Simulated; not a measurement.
**CoCl2: one candidate structure**

Where does CoCl2 go from the start given, structure listed in a database for this formula (P-3m1, No. 164)?

Method: DFT r2SCAN, scalar-relativistic, plane waves, PAW.

### Step 1. The starting structure

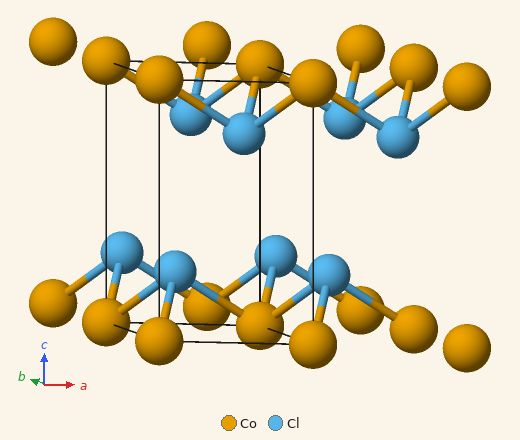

The starting structure, seen slightly off an axis (cobalt amber, chlorine blue). 2×2×1 cells are drawn. Atoms on the faces are drawn again on the opposite ones.

Coordinates:

```
CELL_PARAMETERS angstrom
3.54001 0.00000 0.00000
-1.77001 3.06574 0.00000
0.00000 0.00000 5.97251
ATOMIC_POSITIONS crystal
Co 0.00000 0.00000 0.00000
Cl 0.66667 0.33333 0.77826
Cl 0.33333 0.66667 0.22174
```

### Step 2. Quick check of gap, pressure and forces

Contents of input.yaml:

```yaml
crystal:
  lattice:
    - [3.5400119547, 0.0, 0.0]
    - [-1.7700059773, 3.0657402824, 0.0]
    - [0.0, 0.0, 5.97250627]
  atoms:
    - { symbol: Co, position: [0.0, 0.0, 0.0], spin: 3.0 }
    - { symbol: Cl, position: [0.66666667, 0.33333333, 0.77825512] }
    - { symbol: Cl, position: [0.33333333, 0.66666667, 0.22174488] }
basis:
  ecutwfc: 500
kpoints:
  mp_grid: { grid: [6, 6, 4] }
hamiltonian:
  xc: r2scan
scf:
  occupations: { method: gaussian, width: 0.1 }
  lower_state_search: "off"
output:
  forces: true
  stress: true
  eigenvalues: true
  populations: true
magnetization:
  spin_polarized: true
```

The run is started by

```sh
$ dft run input.yaml --threads 1 --pin off --max-ram 2560MiB --backend cpu --events-out ev --progress --plain --runs-dir out
```

Standard output, cut to the lines that bear on the results:

```text
[...]
this state was not tested for a lower state beside it, because the mixer in use, unlike msr1, does not test its closes by its own steps (another_mixer; see scf.mixing.algorithm and scf.lower_state_search)
SCF converged after 18 iterations
Magnetization: 3.0000 μB (17.0000 up, 14.0000 down)
Absolute magnetization: 3.0469 μB (∫|ρ↑−ρ↓|, with the PAW one-centre terms)
Spin contamination: 0.0062 ħ² per cell (⟨S²⟩ above its minimum at these occupations)
Per-site moments (μB) at R_I (Å): [(2.606540926747888, 1.0046040298800927), (0.14219011896514147, 1.0046040298800931), (0.14219011896514144, 1.0046040298800927)]
Free energy (F): -7301.660850 eV
[...]
E sigma→0 (E₀):  -7301.660850 eV
Fermi energy:    5.182043 eV
[...]
--- Forces (eV/Å), atoms counted from 1 ---
  atom   1  Co    -0.00000000     0.00000000     0.00000000
  atom   2  Cl    -0.00000000    -0.00000000     0.00898311
  atom   3  Cl     0.00000000     0.00000000    -0.00898311
[...]
--- Stress (GPa, compression-positive) ---
        0.223626       0.000000      -0.000000
        0.000000       0.223626       0.000000
       -0.000000       0.000000      -0.014253
  P = ⅓ Tr σ = 0.1443 GPa (1.443 kbar)
--- Band table (eV; the first three rows and the last of 48) ---
  k-point 0 ↑: bands = ["-95.9335", "-58.1964", "-57.5341", "-57.5341", "-11.8520", "-10.8773", "-1.0583", "-0.2221", "-0.2221", "1.4888", "2.1877", "2.1877", "2.6546", "2.6546", "2.7770", "4.0308", "4.0308", "9.3090", "10.8710", "14.0495", "14.0495"]
[...]
--- Löwdin populations: 3 sites ---
  site symbol       q [e]    m [muB]
     0     Co     15.8908     2.6102
     1     Cl      7.4742     0.1972
     2     Cl      7.4742     0.1972
  spilling = 0.005189 (of n_electrons = 31.000000)
```

Run time: 25 s. Hardware: 1 thread of Arm Neoverse V1, shared host; peak memory 0.49 GiB.

Site by site:

| atom | moment in the atom's sphere (μB) | Löwdin electrons |
| --- | --- | --- |
| Co1 | 2.61 | 15.89 |
| Cl2 | 0.14 | 7.47 |
| Cl3 | 0.14 | 7.47 |

The Löwdin counts miss 0.16 of the 31 electrons, which the atomic orbitals do not span, so they are no charges.

Read-out: pressure 0.1 GPa, largest force 0.01 eV/Å, gap on this mesh 1.53 eV. The gap decides the next run's mesh: 12×12×6 points and a smearing of 0.02 eV.

### Step 3. Relaxing cell and atoms

Contents of input.yaml:

```yaml
crystal:
  lattice:
    - [3.5400119547, 0.0, 0.0]
    - [-1.7700059773, 3.0657402824, 0.0]
    - [0.0, 0.0, 5.97250627]
  atoms:
    - { symbol: Co, position: [0.0, 0.0, 0.0], spin: 2.87 }
    - { symbol: Cl, position: [0.66666667, 0.33333333, 0.77825512], spin: 0.16 }
    - { symbol: Cl, position: [0.33333333, 0.66666667, 0.22174488], spin: 0.16 }
basis:
  ecutwfc: 500
kpoints:
  mp_grid: { grid: [12, 12, 6] }
hamiltonian:
  xc: r2scan
scf:
  occupations: { method: gaussian, width: 0.02 }
output:
  forces: true
  stress: true
  eigenvalues: true
  populations: true
magnetization:
  spin_polarized: true
relax:
  adjacent_minimum: "off"
  f_tol: 0.01
  max_steps: 80
  cell: { stress_tol: 0.05 }
```

The run is started by

```sh
$ dft run input.yaml --threads 1 --pin off --max-ram 2560MiB --backend cpu --events-out ev --progress --plain --runs-dir out
```

Standard output, cut to the lines that bear on the results:

```text
Warning: RAYON_NUM_THREADS=1 ignored (pool sized by the plan → 1); use --threads N
[...]
Pseudopotentials: kind: paw
Pseudopotential: Co, paw, valence charge 17, recommended cutoff 500 eV (meta_gga), Co.paw
Pseudopotential: Cl, paw, valence charge 7, recommended cutoff 500 eV (meta_gga), Cl.paw
Functional definition: r2SCAN
[...]
Crystal: 3 atoms, lattice volume = 64.818 Å³
Basis set: ecut = 500 eV, 1653 PW (Γ), exchange–correlation on 108×108×180 points (64 copies of the dense FFT grid, shifted against one another)
Bands: 22, of which v1, the nominal top of the filled ones, is band 16 counted from 1 (15 counted from 0)
Symmetry: 12 space group operations
Space group: P-3m1 (ITA 164), of the structure as read, at distance tolerance 4.0e-5 Å
Magnetic group: BNS 164.85 (UNI 1315), of the structure as read, at distance tolerance 4.0e-5 Å
k-points: 100 of 864
[...]
Starting moments: Σ|m| = 3.19 μB on 3 of 3 sites
[...]
--- Band table (eV; the first three rows and the last of 200) ---
[... band rows left out ...]
[...]
--- Relaxed structure (3 steps of the walk, 3 accepted, 1 SCFs on fresh bases) ---
  F+E_penalty+E_count = -7301.66126214 eV   max|allowed force component| = 1.953e-3 eV/Å   (the final SCF, on the basis selected at the relaxed cell)
  cell:  # Å, volume = 65.2030 Å³
    - [3.54872001412704, -2.8938530826514568e-11, 6.202786357990504e-19]
    - [-1.7743600070384584, 3.0732816831667575, -1.6620315954464226e-19]
    - [1.0464987375506473e-18, 2.804084915977234e-19, 5.978515511195494]
  atoms:
    - { symbol: Co, position: [-1.8078077376870513e-34, -1.7341224720845564e-34, -6.718040751101196e-36] }
    - { symbol: Cl, position: [0.6666666666666665, 0.3333333333333332, 0.7791985970287161] }
    - { symbol: Cl, position: [0.33333333333333326, 0.6666666666666665, 0.22080140297128362] }
--- Löwdin populations: 3 sites ---
  site symbol       q [e]    m [muB]
     0     Co     15.8894     2.6115
     1     Cl      7.4751     0.1965
     2     Cl      7.4751     0.1965
  spilling = 0.005171 (of n_electrons = 31.000000)
```

Run time: 3.4 min. Hardware: 1 thread of Arm Neoverse V1, shared host; peak memory 0.7 GiB.

Relaxation path:

```
step  E - E(step 1) (eV/cell)  largest force component (eV/Å)  pressure (GPa)  volume (Å³)
   1                   0.0000                          0.0091            0.14        64.82
   2                  -0.0001                          0.0178            0.07        65.22
   3                  -0.0001                          0.0020           -0.01        65.20
   4                  -0.0003                          0.0020           -0.01        65.20
```

Step 1 is the start. Step 4 repeats the geometry before it on a plane-wave basis chosen anew for that cell, so its energy need not be comparable with the rows above.

|  | before | after | change |
| --- | --- | --- | --- |
| a (Å) | 3.540 | 3.549 | +0.2 % |
| b (Å) | 3.540 | 3.549 | +0.2 % |
| c (Å) | 5.973 | 5.979 | +0.1 % |
| volume (Å³/atom) | 21.61 | 21.73 | +0.6 % |
| shortest distance (Å) | 2.435 | 2.437 | +0.1 % |
| space group (0.01 Å) | P-3m1 | P-3m1 | same |

The run keeps the 12 symmetry operations of the start, so it could not have lowered the symmetry.

Per atom:

| atom | moment in the atom's sphere (μB) | Löwdin electrons |
| --- | --- | --- |
| Co1 | 2.61 | 15.89 |
| Cl2 | 0.14 | 7.48 |
| Cl3 | 0.14 | 7.48 |

The Löwdin counts miss 0.16 of the 31 electrons, which the atomic orbitals do not span, so they are no charges.

### Step 4. Results

Formation energies count from the elements, computed with the same settings in runs not shown here.

```
                          quantity                                                                       value
                              cell  a = 3.549 Å, b = 3.549 Å, c = 5.979 Å, α = 90.00°, β = 90.00°, γ = 120.00°
                       space group                                                             P-3m1 (No. 164)
                            volume                                                               21.73 Å³/atom
                   gap on the mesh                                                                     1.54 eV
formation energy from the elements                                                              -1.033 eV/atom
                    largest moment                                                                     2.61 μB
```

In words: The space group stayed P-3m1, and from the first guess the volume went from 21.61 to 21.73 Å³/atom. With -1.03 eV/atom it lies under the elements, which doesn't yet make it stable against other compounds of them. Other magnetic orders or occupations could lie lower; they were not searched in full. Layers here are held mostly by dispersion, which this level lacks, so their spacing and the stiffness across them are unreliable there.

The gaps are Kohn-Sham values of a semilocal functional, not quasiparticle or optical gaps. Such gaps usually fall short of the measured ones.
